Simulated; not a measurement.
Geometry relaxation of Gd4H4O7 (part 1 of 3)

The run: geometry relaxation of Gd4H4O7 (defect cell, 15 atoms in the cell). Method and program: DFT, RPBE, dispersion d4, plane waves, PAW, Ueff = 6 eV on Gd f, spin-polarised.

The structure derives from a Materials Project entry.

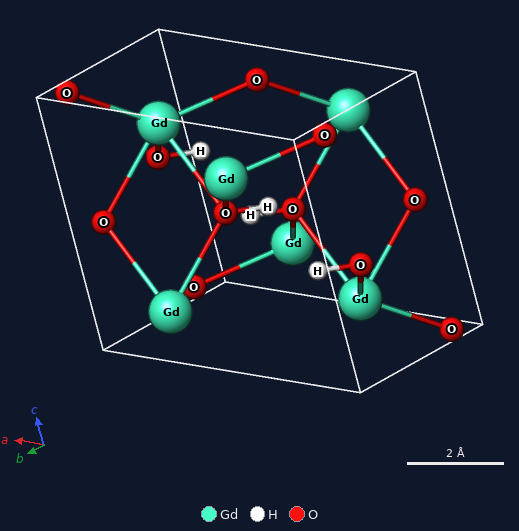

Figure 1. The starting structure (ball-and-stick view of the cell of the calculation, seen at an oblique angle). An atom can appear more than once, as a periodic image.

The input:
```yaml
crystal:
  lattice:
    - [-4.3261377553, 3.6877622787, -0.0027711824]
    - [-4.3261377553, -3.6877622787, -0.0027711824]
    - [-1.9444389236, 0.0, 5.7273876323]
  atoms:
    - { symbol: Gd, position: [0.7085050045, 0.9585050045, 0.1901733481], spin: -0.5 }
    - { symbol: Gd, position: [0.2085050045, 0.4585050045, 0.1901733481], spin: -4.0 }
    - { symbol: Gd, position: [0.2914949955, 0.0414949955, 0.8098266519], spin: 0.5 }
    - { symbol: Gd, position: [0.7914949955, 0.5414949955, 0.8098266519], spin: 0.5 }
    - { symbol: H, position: [0.3830694443, 0.6330694443, 0.5731462144], spin: -1.0 }
    - { symbol: H, position: [0.8830694443, 0.1330694443, 0.5731462144], spin: 0.5 }
    - { symbol: H, position: [0.6169305557, 0.3669305557, 0.4268537856], spin: 4.0 }
    - { symbol: H, position: [0.1169305557, 0.8669305557, 0.4268537856], spin: 0.5 }
    - { symbol: O, position: [0.9927575344, 0.2427575344, 0.047503365], spin: 2.0 }
    - { symbol: O, position: [0.5072424656, 0.2572424656, 0.952496635], spin: 2.0 }
    - { symbol: O, position: [0.0072424656, 0.7572424656, 0.952496635], spin: -1.0 }
    - { symbol: O, position: [0.498259999, 0.748259999, 0.5605370333], spin: 4.0 }
    - { symbol: O, position: [0.998259999, 0.248259999, 0.5605370333], spin: 1.0 }
    - { symbol: O, position: [0.501740001, 0.251740001, 0.4394629667], spin: -2.0 }
    - { symbol: O, position: [0.001740001, 0.751740001, 0.4394629667], spin: -4.0 }
  host:
    lattice:
      - [4.3261377553, 0.0, 0.0027711824]
      - [0.0, 3.6877622787, 0.0]
      - [-1.9444389236, 0.0, 5.7273876323]
    atoms:
      - { symbol: Gd, position: [0.3329899911, 0.75, 0.1901733481] }
      - { symbol: Gd, position: [0.6670100089, 0.25, 0.8098266519] }
      - { symbol: H, position: [0.9838611114, 0.75, 0.5731462144] }
      - { symbol: H, position: [0.0161388886, 0.25, 0.4268537856] }
      - { symbol: O, position: [0.7644849312, 0.75, 0.047503365] }
      - { symbol: O, position: [0.2355150688, 0.25, 0.952496635] }
      - { symbol: O, position: [0.7534800019, 0.75, 0.5605370333] }
      - { symbol: O, position: [0.2465199981, 0.25, 0.4394629667] }
basis:
  xc_grid: 2
kpoints:
  mp_grid: { grid: [2, 2, 2], shift: [0.5, 0.5, 0.5] }
hamiltonian:
  xc: rpbe
  hubbard: { sites: [{ species: Gd, l: f, u_eff: 6.0 }] }
  dispersion: d4
scf:
  occupations: { method: gaussian, width: 0.02 }
  lower_state_search: "off"
output:
  forces: true
  eigenvalues: true
magnetization:
  spin_polarized: true
relax:
  adjacent_minimum: "off"
  f_tol: 0.03
  max_steps: 40
```

Launch command:
```bash
dft run input.yaml --threads 8 --pin off --max-ram 14336MiB --backend cpu --events-out ev --progress --plain --runs-dir out
```

The program's output:
```
Gd: projections on atomic orbitals take those of the free atom [Kr 4d10] 4f7 5s2 5p6 5d1 6s2, of charge +0.00 (hamiltonian.pseudopotentials.projection_atoms); the dataset's partial waves leave at most 2.5e-4 of an orbital's norm unspanned inside its sphere
H: projections on atomic orbitals take those of the free atom 1s1, of charge +0.00 (hamiltonian.pseudopotentials.projection_atoms); the dataset's partial waves leave at most 1.2e-11 of an orbital's norm unspanned inside its sphere
O: projections on atomic orbitals take those of the free atom [He] 2s2 2p4, of charge +0.00 (hamiltonian.pseudopotentials.projection_atoms); the dataset's partial waves leave at most 1.9e-8 of an orbital's norm unspanned inside its sphere
Engine: dft, x86_64-unknown-linux-gnu
Pseudopotentials: kind: paw
Pseudopotential: Gd, paw, valence charge 18, recommended cutoff 420 eV (normal), Gd.paw
Pseudopotential: H, paw, valence charge 1, recommended cutoff 420 eV (normal), H.paw
Pseudopotential: O, paw, valence charge 6, recommended cutoff 420 eV (normal), O.paw
Functional definition: RPBE
  parameter kappa = 0.804
  parameter beta = 0.06672455060314922
  exchange = rpbe_x(kappa = kappa, mu = beta*pi^2/3)
  correlation = pbe_c(beta = beta)
Crystal: 15 atoms, lattice volume = 182.787 Å³
Basis set: ecut = 420 eV, 3587 PW (Γ), exchange–correlation on 80×80×90 points (8 copies of the dense FFT grid, shifted against one another)
Bands: 88, of which v1, the nominal top of the filled ones, is band 59 counted from 1 (58 counted from 0)
Symmetry: 1 space group operations
Space group: P1 (ITA 1), of the structure as read, at distance tolerance 5.7e-5 Å
Magnetic group: BNS 1.1 (UNI 1), of the structure as read, at distance tolerance 5.7e-5 Å
k-points: 4 of 8 (time reversal used)
Non-local potential: Gd, projectors of the file, l = 0: 3, l = 1: 2, l = 2: 2, l = 3: 3
Non-local potential: H, projectors of the file, l = 0: 2, l = 1: 1
Non-local potential: O, projectors of the file, l = 0: 2, l = 1: 2, l = 2: 1
PAW form: soft (Blöchl's): semilocal exchange-correlation on the pseudo side does not see the compensation charge
PAW frozen core: Gd, regenerated for the run's functional, and the local potential with it (the file was generated under x = pbe(κ = 0.804, μ = 0.2195149727645171), c = pbe(β = 0.06672455060314922))
PAW frozen core: O, regenerated for the run's functional, and the local potential with it (the file was generated under x = pbe(κ = 0.804, μ = 0.2195149727645171), c = pbe(β = 0.06672455060314922))
PAW one-centre angular grid: Gd, 590 points (default); XC on 64 Gauss nodes
PAW one-centre angular grid: H, 110 points (default); XC on 64 Gauss nodes
PAW one-centre angular grid: O, 110 points (default); XC on 64 Gauss nodes
Initial density: superposition of atomic densities (chi_scale 0.1, normalization cell, long waves kept (reshape's long-wave potential 0.11 eV rms))
Starting moments: Σ|m| = 27.5 μB on 15 of 15 sites
Initial wavefunctions: pseudopotential atomic-orbital guess
Functional: x = rpbe, c = pbe(β = 0.06672455060314922)
SCF iter   1: F=—  HF=-41429.880781 eV  |F-HF|=—  |Δ(HF+E_count)|=         —  Δρ=4.42e-1 (↑4.42e-1 ↓4.37e-1)  dr2=1.49e3  dr2_m=5.10e1  M=-3.517 μB ∫|m|=16.779 μB  β_m=0.30  ethr=3.10e-3  ⟨swp⟩=5.1  Hψ=2165  notcnv=0  defer=95
preconditioner: auto → Resta (q_TF=auto, 2.536 Å⁻¹)  ε∞=6.8  [insulator: Δε(μ)=0.034 eV  Ē_g=11.922 eV  σ=0.020 eV  W_gap=0.76  n_scr=50 (ndim 8)  ℏωp=28.8 eV  f_vac=0.000  D(μ)=8.79/eV (n_scr^D=80)  ε∞_Penn≈6.8]
spin=Collinear: Resta preconditioning applied to the charge; magnetization (m = ρ↑ − ρ↓) channel mixes plain (no charge-response kernel on spin).
SCF iter   2: F=—  HF=-41808.694365 eV  |F-HF|=—  |Δ(HF+E_count)|=    3.79e2  Δρ=6.44e-1 (↑6.44e-1 ↓5.48e-1)  dr2=3.18e3  dr2_m=4.28e1  M=-1.996 μB ∫|m|=4.133 μB  β_m=0.30  ethr=3.10e-3  ⟨swp⟩=10.2  Hψ=2154  notcnv=0  defer=178
SCF iter   3: F=—  HF=-41438.946720 eV  |F-HF|=—  |Δ(HF+E_count)|=    3.70e2  Δρ=3.83e-1 (↑3.47e-1 ↓3.83e-1)  dr2=7.13e2  dr2_m=4.19e1  M=-2.630 μB ∫|m|=12.853 μB  β_m=0.30  ethr=3.10e-3  ⟨swp⟩=10.4  Hψ=2216  notcnv=0  defer=174
SCF iter   4: F=—  HF=-41403.844161 eV  |F-HF|=—  |Δ(HF+E_count)|=    3.51e1  Δρ=3.98e-1 (↑3.15e-1 ↓3.98e-1)  dr2=8.45e2  dr2_m=6.42e1  M=0.000 μB ∫|m|=15.125 μB  β_m=0.30  ethr=3.10e-3  ⟨swp⟩=5.8  Hψ=1908  notcnv=0  defer=129
SCF iter   5: F=—  HF=-41409.037863 eV  |F-HF|=—  |Δ(HF+E_count)|=    5.19e0  Δρ=4.03e-1 (↑3.55e-1 ↓4.03e-1)  dr2=1.01e3  dr2_m=6.10e1  M=0.000 μB ∫|m|=15.205 μB  β_m=0.30  ethr=3.10e-3  ⟨swp⟩=5.5  Hψ=1690  notcnv=0  defer=142
SCF iter   6: F=—  HF=-41413.202966 eV  |F-HF|=—  |Δ(HF+E_count)|=    4.17e0  Δρ=4.33e-1 (↑2.79e-1 ↓4.33e-1)  dr2=8.87e2  dr2_m=6.24e1  M=-3.061 μB ∫|m|=14.468 μB  β_m=0.30  ethr=3.10e-3  ⟨swp⟩=4.1  Hψ=1496  notcnv=0  defer=176
SCF iter   7: F=—  HF=-41405.352696 eV  |F-HF|=—  |Δ(HF+E_count)|=    7.85e0  Δρ=3.11e-1 (↑3.07e-1 ↓3.11e-1)  dr2=9.23e0  dr2_m=1.58e2  M=0.000 μB ∫|m|=28.144 μB  β_m=0.30  ethr=3.10e-3  ⟨swp⟩=4.5  Hψ=1561  notcnv=0  defer=166
SCF iter   8: F=—  HF=-41424.696361 eV  |F-HF|=—  |Δ(HF+E_count)|=    1.93e1  Δρ=2.41e-1 (↑1.62e-1 ↓2.41e-1)  dr2=4.55e1  dr2_m=6.17e1  M=2.000 μB ∫|m|=26.437 μB  β_m=0.30  ethr=3.10e-3  ⟨swp⟩=5.0  Hψ=1678  notcnv=0  defer=176
SCF iter   9: F=—  HF=-41431.081847 eV  |F-HF|=—  |Δ(HF+E_count)|=    6.39e0  Δρ=1.84e-1 (↑1.72e-1 ↓1.84e-1)  dr2=3.05e0  dr2_m=5.24e1  M=0.000 μB ∫|m|=28.390 μB  β_m=0.30  ethr=3.10e-3  ⟨swp⟩=5.2  Hψ=1417  notcnv=0  defer=184
SCF iter  10: F=—  HF=-41436.964521 eV  |F-HF|=—  |Δ(HF+E_count)|=    5.88e0  Δρ=1.32e-1 (↑1.27e-1 ↓1.32e-1)  dr2=2.46e0  dr2_m=2.75e1  M=0.000 μB ∫|m|=28.468 μB  β_m=0.30  ethr=2.59e-3  ⟨swp⟩=4.1  Hψ=1115  notcnv=0  defer=195
SCF iter  11: F=—  HF=-41439.695739 eV  |F-HF|=—  |Δ(HF+E_count)|=    2.73e0  Δρ=9.56e-2 (↑9.03e-2 ↓9.56e-2)  dr2=1.68e0  dr2_m=1.42e1  M=0.000 μB ∫|m|=28.467 μB  β_m=0.30  ethr=2.08e-3  ⟨swp⟩=4.5  Hψ=979  notcnv=0  defer=198
Mixer restart at iter 11: flushing history
spin-set hold released at iteration 11 (site moments contracting): the magnetisation degrees of freedom join the quasi-Newton model from the next iteration; the mixer history was flushed
SCF iter  12: F=—  HF=-41440.880572 eV  |F-HF|=—  |Δ(HF+E_count)|=    1.18e0  Δρ=6.87e-2 (↑6.52e-2 ↓6.87e-2)  dr2=7.23e-1  dr2_m=7.40e0  M=0.000 μB ∫|m|=28.468 μB  β_m=0.65  ethr=1.42e-3  ⟨swp⟩=3.4  Hψ=959  notcnv=0  defer=200
SCF iter  13: F=—  HF=-41442.336862 eV  |F-HF|=—  |Δ(HF+E_count)|=    1.46e0  Δρ=5.93e-3 (↑5.93e-3 ↓5.36e-3)  dr2=1.43e-1  dr2_m=2.12e-2  M=0.000 μB ∫|m|=28.481 μB  β_m=0.54  ethr=6.13e-4  ⟨swp⟩=5.1  Hψ=1387  notcnv=0  defer=197
SCF iter  14: F=—  HF=-41442.216844 eV  |F-HF|=—  |Δ(HF+E_count)|=   1.20e-1  Δρ=1.53e-3 (↑1.53e-3 ↓1.36e-3)  dr2=1.67e-2  dr2_m=1.63e-3  M=0.000 μB ∫|m|=28.494 μB  β_m=0.77  ethr=1.21e-4  ⟨swp⟩=4.1  Hψ=1375  notcnv=0  defer=197
SCF iter  15: F=—  HF=-41442.216663 eV  |F-HF|=—  |Δ(HF+E_count)|=   1.80e-4  Δρ=8.49e-4 (↑6.94e-4 ↓8.49e-4)  dr2=4.75e-3  dr2_m=3.58e-4  M=0.000 μB ∫|m|=28.506 μB  β_m=0.89  ethr=1.41e-5  ⟨swp⟩=3.0  Hψ=1202  notcnv=0  defer=197
SCF iter  16: F=—  HF=-41442.217528 eV  |F-HF|=—  |Δ(HF+E_count)|=   8.65e-4  Δρ=6.46e-4 (↑6.46e-4 ↓5.97e-4)  dr2=2.39e-3  dr2_m=2.51e-5  M=0.000 μB ∫|m|=28.525 μB  β_m=0.73  ethr=4.02e-6  ⟨swp⟩=3.2  Hψ=1085  notcnv=0  defer=197
SCF iter  17: F=—  HF=-41442.217124 eV  |F-HF|=—  |Δ(HF+E_count)|=   4.04e-4  Δρ=1.35e-4 (↑1.32e-4 ↓1.35e-4)  dr2=1.09e-4  dr2_m=9.00e-6  M=0.000 μB ∫|m|=28.531 μB  β_m=0.86  ethr=2.02e-6  ⟨swp⟩=2.4  Hψ=908  notcnv=0  defer=197
SCF iter  18: F=-41442.217237 eV  HF=-41442.217220 eV  |F-HF|=1.62e-5  |Δ(HF+E_count)|=   9.64e-5  Δρ=6.52e-5 (↑6.11e-5 ↓6.52e-5)  dr2=1.93e-5  dr2_m=2.95e-6  M=0.000 μB ∫|m|=28.537 μB  ethr=1.91e-8  ⟨swp⟩=13.8  Hψ=5502  notcnv=0
SCF 1 converged in 18 iterations: F = -41442.217237 eV  dr2 = 1.93e-5
  greatest PAW one-centre occupation: 0.999 electrons in one spin orbital (limit 2), on the Gd atom at site 0 (counted from 0), in its partial waves of l = 0
relax step   1: F+E_penalty+E_count = -41442.21723663 eV  Δ(F+E_penalty+E_count) = +0.000e0 eV  max|allowed force component| = 4.620e-1 eV/Å  Δτ_max = 0.0000 Å  (18 SCF iters, dr2 threshold 2.25e-5 eV, accepted)
Initial density: handed on by an earlier stage of this run
Starting moments: Σ|m| = 27.5 μB on 15 of 15 sites; this step starts from the density that it was given
Initial wavefunctions: those handed on with the density
iter 1 solved again at ethr=7.21e-4 eV; its pass at ethr=3.10e-3 eV (dr2=8.50e-1 eV) is discarded
SCF iter   1: F=—  HF=-41434.741881 eV  |F-HF|=—  |Δ(HF+E_count)|=         —  Δρ=1.07e-1 (↑1.06e-1 ↓1.07e-1)  dr2=8.50e-1  dr2_m=1.86e1  M=0.000 μB ∫|m|=28.889 μB  β_m=0.30  ethr=7.21e-4  ⟨swp⟩=1.0  Hψ=3291  notcnv=0  defer=122
preconditioner: auto → Resta (q_TF=auto, 2.536 Å⁻¹)  ε∞=4.7  [insulator: Δε(μ)=0.522 eV  Ē_g=14.987 eV  σ=0.020 eV  W_gap=1.00  n_scr=50 (ndim 8)  ℏωp=28.8 eV  f_vac=0.020  D(μ)=0.00/eV (n_scr^D=0)  ε∞_Penn≈4.7]
spin=Collinear: Resta preconditioning applied to the charge; magnetization (m = ρ↑ − ρ↓) channel mixes plain (no charge-response kernel on spin).
SCF iter   2: F=—  HF=-41438.153784 eV  |F-HF|=—  |Δ(HF+E_count)|=    3.41e0  Δρ=7.74e-2 (↑7.73e-2 ↓7.74e-2)  dr2=3.58e-1  dr2_m=9.85e0  M=0.000 μB ∫|m|=28.798 μB  β_m=0.65  ethr=7.20e-4  ⟨swp⟩=2.8  Hψ=1023  notcnv=0  defer=122
SCF iter   3: F=—  HF=-41442.057034 eV  |F-HF|=—  |Δ(HF+E_count)|=    3.90e0  Δρ=4.12e-3 (↑4.12e-3 ↓4.05e-3)  dr2=7.80e-2  dr2_m=6.45e-3  M=0.000 μB ∫|m|=28.610 μB  β_m=0.62  ethr=3.03e-4  ⟨swp⟩=4.0  Hψ=1457  notcnv=0  defer=180
SCF iter   4: F=—  HF=-41442.041615 eV  |F-HF|=—  |Δ(HF+E_count)|=   1.54e-2  Δρ=1.41e-3 (↑1.41e-3 ↓1.41e-3)  dr2=5.76e-3  dr2_m=1.55e-3  M=0.000 μB ∫|m|=28.606 μB  β_m=0.70  ethr=6.61e-5  ⟨swp⟩=3.0  Hψ=1174  notcnv=0  defer=200
SCF iter   5: F=—  HF=-41442.041004 eV  |F-HF|=—  |Δ(HF+E_count)|=   6.11e-4  Δρ=4.68e-4 (↑4.19e-4 ↓4.68e-4)  dr2=4.91e-4  dr2_m=1.76e-4  M=0.000 μB ∫|m|=28.606 μB  β_m=0.75  ethr=4.88e-6  ⟨swp⟩=2.0  Hψ=888  notcnv=0  defer=200
SCF iter   6: F=—  HF=-41442.041156 eV  |F-HF|=—  |Δ(HF+E_count)|=   1.52e-4  Δρ=2.20e-4 (↑2.20e-4 ↓1.95e-4)  dr2=2.15e-4  dr2_m=1.79e-5  M=0.000 μB ∫|m|=28.606 μB  β_m=0.64  ethr=4.16e-7  ⟨swp⟩=2.9  Hψ=1032  notcnv=0  defer=200
SCF iter   7: F=—  HF=-41442.041114 eV  |F-HF|=—  |Δ(HF+E_count)|=   4.20e-5  Δρ=5.79e-5 (↑5.79e-5 ↓5.73e-5)  dr2=1.88e-5  dr2_m=2.33e-6  M=0.000 μB ∫|m|=28.606 μB  β_m=0.82  ethr=1.83e-7  ⟨swp⟩=2.0  Hψ=949  notcnv=0  defer=200
SCF iter   8: F=-41442.041134 eV  HF=-41442.041137 eV  |F-HF|=2.21e-6  |Δ(HF+E_count)|=   2.24e-5  Δρ=3.21e-5 (↑3.21e-5 ↓3.02e-5)  dr2=6.48e-6  dr2_m=9.19e-8  M=0.000 μB ∫|m|=28.607 μB  ethr=1.13e-8  ⟨swp⟩=13.1  Hψ=4194  notcnv=0
SCF 2 converged in 8 iterations: F = -41442.041134 eV  dr2 = 6.48e-6
relax step   2: F+E_penalty+E_count = -41442.04113448 eV  Δ(F+E_penalty+E_count) = +1.761e-1 eV  max|allowed force component| = 8.514e-1 eV/Å  Δτ_max = 0.1949 Å  (8 SCF iters, dr2 threshold 1.33e-5 eV, rejected (line search))
```

The run behind this (15 atoms in its input) needed 9.1 s of wall time on 8 threads of Intel Xeon 6975P-C (Granite Rapids), with a peak memory of 1 GiB. The machine was shared, and the program was a development build.
